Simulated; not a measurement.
**ScCuO2: Wannier runs under varied settings**

Aim: run 2 Wannier inputs for ScCuO2 as typed, and read from each log whether it ends well.

Program: an electronic-structure code. Level of theory: plane waves, PAW; the settings change from run to run, as each input shows. These are calculated values, not measurements.

2 further runs of the same task are left out: 2 that didn't finish. Runs told in other sessions of the task aren't counted.

### 1 Starting point

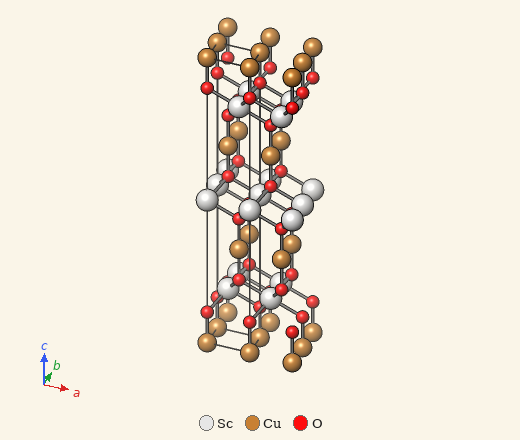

The starting structure, seen slightly off an axis (scandium white, copper orange, oxygen red). 2×2×1 cells are drawn. Atoms on the faces are drawn again on the opposite ones. The cell drawn here is the conventional one.

Structure file:

```
Sc Cu O
1.0
     1.60793    0.92834    5.67687
    -1.60793    0.92834    5.67687
     0.00000   -1.85668    5.67687
Sc Cu O
1 1 2
Direct
  0.50000 0.50000 0.50000
  0.00000 0.00000 0.00000
  0.10696 0.10696 0.10696
  0.89304 0.89304 0.89304
```

Cell and atoms come from an earlier r2SCAN relaxation. No spin polarisation is used; should the compound be magnetic, its bands and low-energy spectrum would differ.

### 2 Input 1

File input.yaml:

```yaml
crystal:
  lattice:
    - [1.6079303912, 0.9283390442, 5.6768667771]
    - [-1.6079303912, 0.9283390442, 5.6768667771]
    - [0.0, -1.8566780884, 5.6768667771]
  atoms:
    - { symbol: Sc, position: [0.5, 0.5, 0.5] }
    - { symbol: Cu, position: [0.0, 0.0, 0.0] }
    - { symbol: O, position: [0.106959832, 0.106959832, 0.106959832] }
    - { symbol: O, position: [0.893040168, 0.893040168, 0.893040168] }
kpoints:
  mp_grid: { grid: [8, 8, 8] }
  band_path:
    path:
      - [[0.0, 0.0, 0.0], [0.5, 0.5, 0.5], [0.8155052535515, 0.1844947464485, 0.5]]
      - [[0.5, -0.1844947464485, 0.1844947464485], [0.5, 9.134512655401e-18, 9.134512655401e-18], [0.0, 0.0, 0.0], [0.3422473732243, -0.3422473732243, -4.441004640314e-18]]
      - [[0.6577526267757, 1.82690253108e-17, 0.3422473732243], [0.5, 1.82690253108e-17, 0.5], [0.0, 0.0, 0.0]]
    npoints: 10
hamiltonian:
  xc: pbe
scf:
  occupations: { method: fixed }
  n_extra_bands: 6
output:
  forces: false
  stress: false
  eigenvalues: true
  wannier:
    kmesh: [1, 1, 1]
    projections:
      - { species: Cu, l: d, shell: 3 }
      - { species: Sc, l: d, shell: 3 }
      - { species: O, l: p, shell: 2 }
    minimise: true
    write_hr: true
    conv_tol: 1.0e-08
    max_iter: 1000
```

Run with:

```
> dft run input.yaml --threads 4 --pin off --max-ram 3686MiB --backend cpu --events-out ev --progress --plain --runs-dir out
```

The program printed, shortened:

```text
Warning: RAYON_NUM_THREADS=4 ignored (pool sized by the plan → 4); use --threads N
[...]
scf.n_extra_bands = 6 over 21 filled bands (N_el = 42.0): the run solves 27 bands
[...]
Pseudopotentials: kind: paw
Pseudopotential: Sc, paw, valence charge 11, recommended cutoff 420 eV (normal), Sc.paw
Pseudopotential: Cu, paw, valence charge 19, recommended cutoff 420 eV (normal), Cu.paw
Pseudopotential: O, paw, valence charge 6, recommended cutoff 420 eV (normal), O.paw
Functional definition: PBE
[...]
Crystal: 4 atoms, lattice volume = 50.843 Å³
Basis set: ecut = 420 eV, 1003 PW (Γ), FFT grids on a1−a3, a2−a3, a3
Bands: 27, of which v1, the nominal top of the filled ones, is band 21 counted from 1 (20 counted from 0)
Symmetry: 12 space group operations
Space group: R-3m (ITA 166), of the structure as read, at distance tolerance 3.7e-5 Å
k-points: 65 of 512
[...]
SCF iter   1: F=—  HF=-9900.370854 eV  |F-HF|=—  |Δ(HF+E_count)|=         —  Δρ=1.00e-3  dr2=1.85e-4  ethr=1.77e-3  ⟨swp⟩=3.7  Hψ=5635  notcnv=0  defer=172
[...]
SCF iter   6: F=-9900.371797 eV  HF=-9900.371797 eV  |F-HF|=2.86e-7  |Δ(HF+E_count)|=   1.94e-6  Δρ=2.27e-5  dr2=9.80e-8  ethr=2.38e-10  ⟨swp⟩=5.4  Hψ=6010  notcnv=0
[...]
NSCF: frozen V_eff on 73 k-points
NSCF: frozen V_eff on 1 k-points
NSCF: frozen V_eff on 1 k-points
SCF converged after 6 iterations
Free energy (F): -9900.371797 eV
[...]
E sigma→0 (E₀):  -9900.371797 eV
Fermi energy:    9.539707 eV
[...]
--- Band table (eV; the first three rows and the last of 65) ---
  k-point 0: bands = ["-101.6870", "-59.2763", "-58.9797", "-58.9797", "-39.2163", "-18.0113", "-17.6461", "-17.6461", "-9.1584", "-7.8675", "2.9169", "5.0750", "5.0750", "6.3771", "6.6957", "7.4043", "7.4043", "8.2386", "8.2386", "8.6170", "8.6170", "12.0977", "12.9419", "12.9419", [...]
Wannier search: line search 1 of at most 1000: gauge-dependent spread (as the search counts it) 0.2084215 Å², largest recent change 1.7e-1 Å² and fall left 5.3e-4 Å² against conv_tol 1.0e-8 Å², 0 stops escaped
WARN: <dir> 6 periodic images of 6 elements of H(R) lie 4.88e-4 to 1.95e-3 Å beyond their element's nearest image, near the 9.77e-4 Å window within which an element is shared among its images; whether they share it moves the interpolated H(k) by 7.7e-1 eV (Frobenius norm, root mean square [...]
```

Run time: 2 s. Hardware: 4 threads of Arm Neoverse V2, shared host; peak memory 0.38 GiB.

wannier.win names the bands that the functions span: combinations of 9-27 (counted from 1; 21 are filled). Combinations are drawn from entangled bands, so such a model needn't follow any one band.

The head of wannier.spreads.toml:

```toml
omega_i_ang2 = 6.567592613988197
omega_d_ang2 = 0.0001069861444876661
omega_od_ang2 = 0.19153434253554508
omega_total_ang2 = 6.75923394266823
least_projectability = 0.8165992888635003
b_vectors_match_mmn = true
n_iter = 81
converged = true
rejected_fitted_steps = 0
```

The functions (centres in Å, on-site energies from the top of the filled bands):

```csv
n,x,y,z,spread (Å²),on-site (eV),nearest atoms,distance (Å)
1,0.000,0.000,0.000,0.307,-1.657,Cu2,0.00
2,0.000,0.000,0.000,0.272,-1.134,Cu2,0.00
3,0.000,0.000,0.000,0.272,-1.134,Cu2,0.00
4,0.000,0.000,0.000,0.307,-1.656,Cu2,0.00
5,0.000,0.000,0.000,0.307,-1.657,Cu2,0.00
6,0.000,0.000,8.515,0.784,3.276,Sc1,0.00
7,0.000,0.000,8.515,0.530,4.012,Sc1,0.00
8,0.000,0.000,8.515,0.530,4.012,Sc1,0.00
9,0.000,0.000,8.515,0.425,3.495,Sc1,0.00
10,0.000,0.000,8.515,0.424,3.502,Sc1,0.00
11,0.000,0.000,1.777,0.602,-4.486,O3,0.04
12,0.003,0.004,1.808,0.349,-2.001,O3,0.01
13,-0.002,-0.005,1.808,0.349,-2.001,O3,0.01
14,0.000,0.000,15.253,0.602,-4.486,O4,0.04
15,-0.003,-0.004,15.223,0.349,-2.001,O4,0.01
16,0.002,0.005,15.223,0.349,-2.001,O4,0.01
```

Along the path each interpolated band stays within 1.24, 0.58, 0.39, 0.75, 0.86, 1.00, 0.94, 0.43, 0.43, 0.26, 0.39, 0.59 and so on, 0.58 at most for the rest, eV of the nearest computed level, from the lowest band up.

Misses of an eV or more mean that the model does not follow those bands.

What is wrong: The run ends without an error, but its result can't be used. The Wannier mesh is a single point. To mend it, use at least a few divisions an axis.

### 3 Input 2

Edit input.yaml of step 2 so:

```diff
@@ -28,3 +28,3 @@
   wannier:
-    kmesh: [1, 1, 1]
+    kmesh: [6, 6, 6]
     projections:
@@ -35,3 +35,3 @@
     write_hr: true
-    conv_tol: 1.0e-08
+    conv_tol: 0.001
     max_iter: 1000
```

Run with:

```
> dft run input.yaml --threads 4 --pin off --max-ram 3686MiB --backend cpu --events-out ev --progress --plain --runs-dir out
```

The program printed, shortened:

```text
Warning: RAYON_NUM_THREADS=4 ignored (pool sized by the plan → 4); use --threads N
[...]
scf.n_extra_bands = 6 over 21 filled bands (N_el = 42.0): the run solves 27 bands
[...]
[... 5 set-up lines as earlier in the session ...]
[...]
Crystal: 4 atoms, lattice volume = 50.843 Å³
Basis set: ecut = 420 eV, 1003 PW (Γ), FFT grids on a1−a3, a2−a3, a3
Bands: 27, of which v1, the nominal top of the filled ones, is band 21 counted from 1 (20 counted from 0)
[... 2 set-up lines as earlier in the session ...]
k-points: 65 of 512
[...]
SCF iter   1: F=—  HF=-9900.370854 eV  |F-HF|=—  |Δ(HF+E_count)|=         —  Δρ=1.00e-3  dr2=1.85e-4  ethr=1.77e-3  ⟨swp⟩=3.7  Hψ=5635  notcnv=0  defer=172
[...]
NSCF: frozen V_eff on 35 k-points
the Wannier pass solved 35 of the 216 points of its mesh, and has the states at the others by symmetry: states obtained by the crystal's operations at points that were solved too leave a residual of 3.74e-13 eV (read by the count's bands and the next), within 8.33e-6 eV
SCF converged after 6 iterations
Free energy (F): -9900.371797 eV
[...]
E sigma→0 (E₀):  -9900.371797 eV
Fermi energy:    9.539707 eV
[...]
--- Band table (eV; the first three rows and the last of 65) ---
[... band rows left out ...]
[...]
Wannier search: line search 1 of at most 1000: gauge-dependent spread (as the search counts it) 0.9470762 Å², largest recent change 9.1e-1 Å² and fall left 2.4e-3 Å² against conv_tol 1.0e-3 Å², 0 stops escaped
WARN: <dir> 1562 periodic images of 1452 elements of H(R) lie 4.88e-4 to 1.95e-3 Å beyond their element's nearest image, near the 9.77e-4 Å window within which an element is shared among its images; whether they share it moves the interpolated H(k) by 3.5e-2 eV (Frobenius norm, root mean [...]
```

Run time: 6 s. Hardware: 4 threads of Arm Neoverse V2, shared host; peak memory 0.47 GiB.

wannier.win names the bands that the functions span: 11-21, combinations of 22-28 (counted from 1; 21 are filled). Combinations are drawn from entangled bands, so such a model needn't follow any one band.

The head of wannier.spreads.toml:

```toml
omega_i_ang2 = 16.816443619045913
omega_d_ang2 = 0.001195467463746791
omega_od_ang2 = 0.9279130167003222
omega_total_ang2 = 17.74555210320998
least_projectability = 0.5342098231425472
b_vectors_match_mmn = true
n_iter = 15
converged = true
rejected_fitted_steps = 1
```

The functions (centres in Å, on-site energies from the top of the filled bands):

```csv
n,x,y,z,spread (Å²),on-site (eV),nearest atoms,distance (Å)
1,0.000,0.000,0.000,0.951,-1.332,Cu2,0.00
2,0.000,0.000,0.000,0.399,-1.252,Cu2,0.00
3,0.000,0.000,0.000,0.400,-1.252,Cu2,0.00
4,0.000,0.000,0.000,0.457,-1.239,Cu2,0.00
5,0.000,0.000,0.000,0.469,-1.242,Cu2,0.00
6,0.000,0.000,8.515,1.806,3.161,Sc1,0.00
7,0.000,0.000,8.515,2.044,4.616,Sc1,0.00
8,0.000,0.000,8.515,2.044,4.616,Sc1,0.00
9,0.000,0.000,8.515,1.782,3.455,Sc1,0.00
10,0.000,0.000,8.515,1.782,3.456,Sc1,0.00
11,0.000,0.000,1.707,1.004,-3.990,O3,0.12
12,0.000,0.000,1.812,0.901,-2.866,O3,0.01
13,0.000,0.000,1.812,0.901,-2.866,O3,0.01
14,0.000,0.000,15.324,1.004,-3.990,O4,0.12
15,0.000,0.000,15.218,0.901,-2.866,O4,0.01
16,0.000,0.000,15.218,0.901,-2.866,O4,0.01
```

Along the path each interpolated band stays within 0.01, 0.02, 0.02, 0.01, 0.02, 0.02, 0.00, 0.00, 0.01, 0.01, 0.01, 0.35 and so on, 0.88 at most for the rest, eV of the nearest computed level, from the lowest band up.

### 4 How the runs ended

| input | settings | ended | result | fault | time |
| --- | --- | --- | --- | --- | --- |
| 1 | PBE, 16 functions, 1×1×1 | converged | spread 6.76 Å² | the Wannier mesh is a single point | 2 s |
| 2 | PBE, 16 functions, 6×6×6 | converged | spread 17.75 Å² |  | 6 s |

2 converged. These values shouldn't be quoted for the material: the settings weren't chosen for accuracy.
